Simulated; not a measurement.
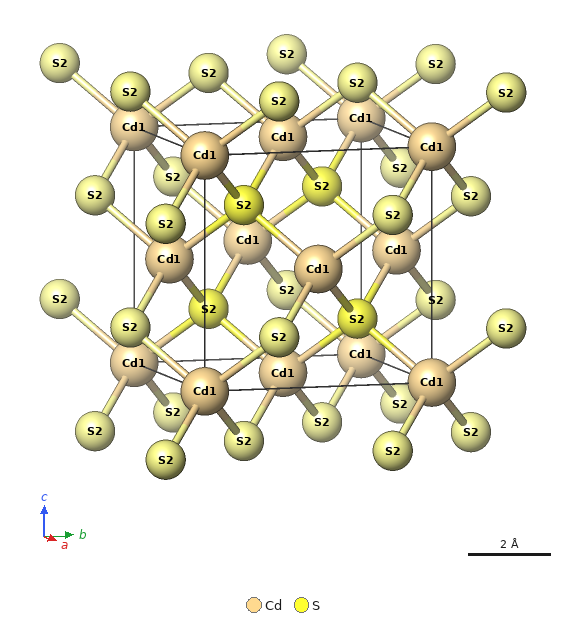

Figure 1. The input geometry (ball-and-stick view of the cell 4 times as large as that of the calculation, set on its symmetry axes, seen slightly off an axis; neighbours outside the cell are drawn fainter; atoms are numbered from 1 in the order of the input).

Run report: CdS, single-point calculation

- system: CdS (F-43m, 2 atoms in the cell)
- method: DFT PBE, scalar-relativistic, plane waves, PAW, no spin polarisation

The structure derives from an entry of the Crystallography Open Database. Figures and captions count atoms from 1; the log counts them from 0 in places.

Log:
```
Engine: dft, aarch64-unknown-linux-gnu
Pseudopotentials: kind: paw
Pseudopotential: Cd, paw, valence charge 20, recommended cutoff 420 eV (normal), Cd.paw
Pseudopotential: S, paw, valence charge 6, recommended cutoff 420 eV (normal), S.paw
Functional definition: PBE
  parameter kappa = 0.804
  parameter beta = 0.06672455060314922
  exchange = pbe_x(kappa = kappa, mu = beta*pi^2/3)
  correlation = pbe_c(beta = beta)
Crystal: 2 atoms, lattice volume = 49.284 Å³
Basis set: ecut = 420 eV, 941 PW (Γ), exchange–correlation on 60×60×60 points (8 copies of the dense FFT grid, shifted against one another)
Bands: 17, of which v1, the nominal top of the filled ones, is band 13 counted from 1 (12 counted from 0)
Symmetry: 24 space group operations
Space group: F-43m (ITA 216), of the structure as read, at distance tolerance 3.7e-5 Å
k-points: 47 of 1000 (time reversal used)
Non-local potential: Cd, projectors of the file, l = 0: 3, l = 1: 2, l = 2: 2, l = 3: 1
Non-local potential: S, projectors of the file, l = 0: 2, l = 1: 2, l = 2: 2
PAW form: soft (Blöchl's): semilocal exchange-correlation on the pseudo side does not see the compensation charge
PAW one-centre angular grid: Cd, 590 points (default); XC on 64 Gauss nodes
PAW one-centre angular grid: S, 110 points (default); XC on 64 Gauss nodes
Initial density: superposition of atomic densities (neutral atoms: chi_scale 0, normalization atom), corrected by the library's trained network
Initial wavefunctions: pseudopotential atomic-orbital guess
Functional: x = pbe(κ = 0.804, μ = 0.2195149727645171), c = pbe(β = 0.06672455060314922)
SCF iter   1: F=—  HF=-9157.801034 eV  |F-HF|=—  |Δ(HF+E_count)|=         —  Δρ=5.95e-4  dr2=2.14e-4  ethr=1.77e-3  ⟨swp⟩=5.3  Hψ=3916  notcnv=0
preconditioner: auto → none  [insulator: Δε(μ)=1.155 eV  Ē_g=12.403 eV  σ=0.050 eV  W_gap=1.00  n_scr=14 (ndim 8)  ℏωp=22.4 eV  f_vac=0.127  D(μ)=0.00/eV (n_scr^D=0)  ε∞_Penn≈4.3]
SCF iter   2: F=—  HF=-9157.801670 eV  |F-HF|=—  |Δ(HF+E_count)|=   6.36e-4  Δρ=3.27e-4  dr2=3.07e-5  ethr=8.22e-7  ⟨swp⟩=2.5  Hψ=1827  notcnv=0
SCF iter   3: F=—  HF=-9157.801683 eV  |F-HF|=—  |Δ(HF+E_count)|=   1.35e-5  Δρ=1.16e-4  dr2=3.07e-6  ethr=1.18e-7  ⟨swp⟩=2.0  Hψ=1187  notcnv=0
SCF iter   4: F=—  HF=-9157.801679 eV  |F-HF|=—  |Δ(HF+E_count)|=   4.02e-6  Δρ=3.24e-5  dr2=2.44e-7  ethr=1.18e-8  ⟨swp⟩=2.0  Hψ=1222  notcnv=0
SCF iter   5: F=—  HF=-9157.801723 eV  |F-HF|=—  |Δ(HF+E_count)|=   4.38e-5  Δρ=6.33e-6  dr2=2.82e-8  ethr=9.37e-10  ⟨swp⟩=2.0  Hψ=1222  notcnv=0
SCF iter   6: F=—  HF=-9157.801723 eV  |F-HF|=—  |Δ(HF+E_count)|=   5.19e-8  Δρ=2.84e-6  dr2=2.75e-9  ethr=1.09e-10  ⟨swp⟩=2.0  Hψ=1222  notcnv=0
SCF iter   7: F=—  HF=-9157.801723 eV  |F-HF|=—  |Δ(HF+E_count)|=   3.26e-9  Δρ=2.40e-7  dr2=2.37e-11  ethr=1.06e-11  ⟨swp⟩=2.1  Hψ=1204  notcnv=0
SCF iter   8: F=-9157.801723 eV  HF=-9157.801723 eV  |F-HF|=0.00e0  |Δ(HF+E_count)|=  1.35e-10  Δρ=2.82e-8  dr2=2.79e-13  ethr=1.00e-12  ⟨swp⟩=5.5  Hψ=3229  notcnv=0
SCF 1 converged in 8 iterations: F = -9157.801723 eV  dr2 = 2.79e-13
  greatest PAW one-centre occupation: 1.000 electrons in one spin orbital (limit 2), on the Cd atom at site 0 (counted from 0), in its partial waves of l = 0
```

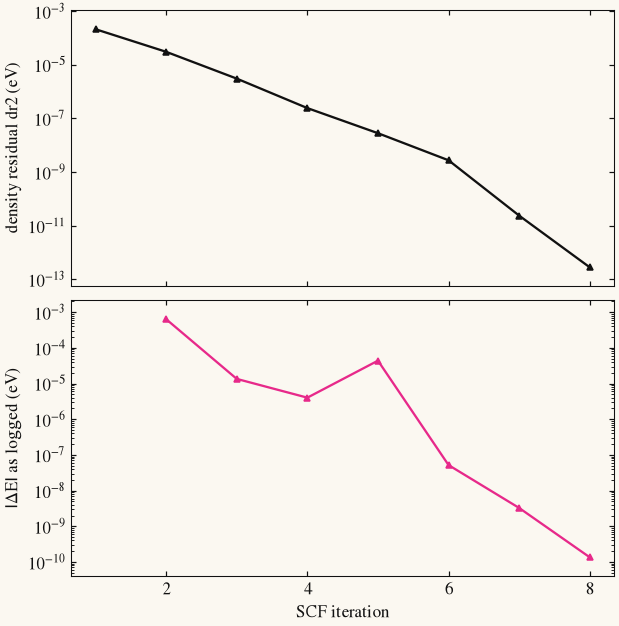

Figure 2. Convergence of the self-consistent field: density residual dr2 and size of the energy change against the SCF iteration. The residual falls at every step.

```
NSCF: frozen V_eff on 30 k-points
SCF converged after 8 iterations
Free energy (F): -9157.801723 eV
Harris-Foulkes:  -9157.801723 eV  (|F-HF|=0.00e0)
Internal energy: -9157.801723 eV  (E = F + TS)
E sigma→0 (E₀):  -9157.801723 eV
Fermi energy:    7.585945 eV
--- Per-component energies (eV) ---
  E_band       = -504.647764
  E_kinetic    = 612.191712
  E_local      = -4002.156256  (includes V_loc(G=0)·N_el)
  E_nonlocal   = 62.136835
  E_hartree    = 1838.859961
  E_xc         = -274.074977
  E_vxc        = -309.359830  (∫ρ·V_xc dr)
  E_paw        = -4683.734890  (= ΣΔE_a)
  E_vpaw       = -545.180174  (= ΣTr[D̂ρ^β])
  E_aug_tail   = 0.000016  (compensation charges beyond the density's cutoff)
  E_ewald      = -2711.024124
  E_smearing   = -0.000000  (= −TS)
  E_closure    = 0.000000  (closes the sum)
  Σ components = -9157.801723   (vs F -9157.801723, Δ=0.00e0)
--- Forces (eV/Å), atoms counted from 1 ---
  atom   1  Cd    -0.00000000     0.00000000     0.00000000
  atom   2  S      0.00000000    -0.00000000    -0.00000000
  max |Σ_I F_I| component: 7.40e-17 eV/Å
--- Stress (GPa, compression-positive) ---
        3.297213       0.000000      -0.000000
        0.000000       3.297213       0.000000
       -0.000000       0.000000       3.297213
  P = ⅓ Tr σ = 3.2972 GPa (32.972 kbar)
--- Band table (eV; the first three rows and the last of 47) ---
  k-point 0: bands = ["-94.3046", "-55.3774", "-55.3774", "-55.3774", "-5.4020", "-0.7410", "-0.7410", "-0.7410", "-0.2510", "-0.2510", "7.0049", "7.0049", "7.0049", "8.1647", "13.5291", "13.5291", "13.5291"]
  k-point 1: bands = ["-94.3046", "-55.3775", "-55.3774", "-55.3774", "-5.3608", "-0.7259", "-0.7259", "-0.7072", "-0.2519", "-0.2519", "6.2611", "6.9238", "6.9238", "8.7900", "13.3401", "13.6629", "13.6629"]
  k-point 2: bands = ["-94.3046", "-55.3777", "-55.3775", "-55.3775", "-5.2523", "-0.6890", "-0.6890", "-0.5909", "-0.2506", "-0.2506", "5.0933", "6.7221", "6.7221", "9.5498", "13.1827", "13.9363", "13.9363"]
  k-point 46: bands = ["-94.3046", "-55.3780", "-55.3778", "-55.3777", "-4.8357", "-0.5068", "-0.4753", "-0.3107", "-0.2261", "0.3730", "3.0718", "4.7477", "4.8259", "12.1070", "12.3232", "14.6546", "15.1748"]
```

This output came from the following input.

Input file:
```yaml
crystal:
  lattice:
    - [0.0, 2.9099991734, 2.9099991734]
    - [2.9099991734, 0.0, 2.9099991734]
    - [2.9099991734, 2.9099991734, 0.0]
  atoms:
    - { symbol: Cd, position: [0.0, 0.0, 0.0] }
    - { symbol: S, position: [0.75, 0.75, 0.75] }
basis:
  ecutwfc: 420
  ecutrho_ratio: 4
kpoints:
  mp_grid: { grid: [10, 10, 10] }
hamiltonian:
  xc: pbe
scf:
  occupations: { method: gaussian, width: 0.05 }
output:
  forces: true
  stress: true
  eigenvalues: true
  eigenstates:
    kpoints:
      - [0.0, 0.0, 0.0]
      - [0.0, 0.005557689, 0.005557689]
      - [0.0, -0.005557689, -0.005557689]
      - [0.005557689, 0.0, 0.005557689]
      - [-0.005557689, 0.0, -0.005557689]
      - [0.005557689, 0.005557689, 0.0]
      - [-0.005557689, -0.005557689, 0.0]
      - [0.00392988, 0.00392988, 0.007859759]
      - [-0.00392988, -0.00392988, -0.007859759]
      - [0.00392988, 0.007859759, 0.00392988]
      - [-0.00392988, -0.007859759, -0.00392988]
      - [0.007859759, 0.00392988, 0.00392988]
      - [-0.007859759, -0.00392988, -0.00392988]
      - [0.006417467, 0.006417467, 0.006417467]
      - [-0.006417467, -0.006417467, -0.006417467]
      - [0.0, 0.0, 0.0]
      - [0.0, 0.005557689, 0.005557689]
      - [0.0, -0.005557689, -0.005557689]
      - [0.005557689, 0.0, 0.005557689]
      - [-0.005557689, 0.0, -0.005557689]
      - [0.005557689, 0.005557689, 0.0]
      - [-0.005557689, -0.005557689, 0.0]
      - [0.00392988, 0.00392988, 0.007859759]
      - [-0.00392988, -0.00392988, -0.007859759]
      - [0.00392988, 0.007859759, 0.00392988]
      - [-0.00392988, -0.007859759, -0.00392988]
      - [0.007859759, 0.00392988, 0.00392988]
      - [-0.007859759, -0.00392988, -0.00392988]
      - [0.006417467, 0.006417467, 0.006417467]
      - [-0.006417467, -0.006417467, -0.006417467]
    de_dk: true
    e_range: [-1.181094928966, 1.178735589487]
```

Command:
```bash
dft run input.yaml --threads 4 --pin off --max-ram 9216MiB --backend cpu --events-out ev --progress --plain --runs-dir out
```

Summary:

| quantity | value |
| --- | --- |
| outcome | converged |
| space group (tolerance 0.01 Å) | F-43m (216) |
| electrons treated | 26 |
| free energy | −9157.8017 eV |
| Fermi energy | 7.586 eV |
| gap on the k-point mesh | 1.16 eV |
| pressure | 3.30 GPa |
| largest force (length of the vector) | under 0.001 eV/Å |
| hardware | 4 threads of Arm Neoverse N1, 112 GiB of memory available, shared host |
| wall time | 2.9 s (CPU time 10 s) |
| peak memory | 0.35 GiB |
